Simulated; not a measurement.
# Band structure of GaP

GaP, trigonal, space group R3̄m (No. 166), a = 3.795 Å and c = 18.893 Å. The plot shows bands calculated with the LDA functional (a plane-wave cutoff of 420 eV and 9 × 9 × 9 k-points). Dots are the computed points. Zero is the top of the valence band.

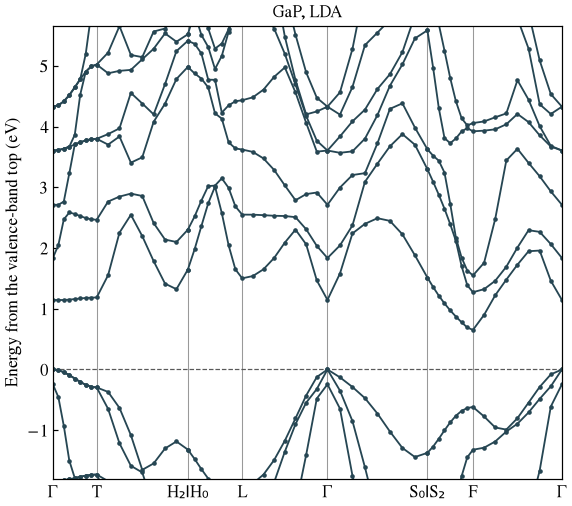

Along this path the valence-band top lies at Γ and the conduction-band bottom at F. The gap between them is 0.65 eV and indirect; the smallest vertical gap is 1.15 eV, at Γ. Gaps from LDA tend to fall short of measured ones, often by a third or more. This is not the usual form of GaP, which has the space group F4̄3m.

| point | highest filled (eV) | lowest empty (eV) | difference (eV) |
| --- | --- | --- | --- |
| Γ | 0.00 | 1.15 | 1.15 |
| T | −0.30 | 1.19 | 1.48 |
| H₂ | −1.32 | 1.65 | 2.96 |
| H₀ | −1.32 | 1.65 | 2.96 |
| L | −1.93 | 1.50 | 3.43 |
| S₀ | −1.37 | 1.51 | 2.89 |
| S₂ | −1.37 | 1.51 | 2.89 |
| F | −0.62 | 0.65 | 1.27 |

Some of these levels lie outside the frame of the plot.

Measured cost of the runs behind these results (LDA, GaP, 4 atoms, k-mesh 9×9×9, cutoff 420 eV), all on 2 threads of Intel Xeon 6975P-C (Granite Rapids), shared host:

| run | dense mesh | wall time |
| --- | --- | --- |
| cell relaxation | – | 4.6 s |
| SCF, dense-mesh levels and bands, from a saved state | 18×18×18 | 12 s |
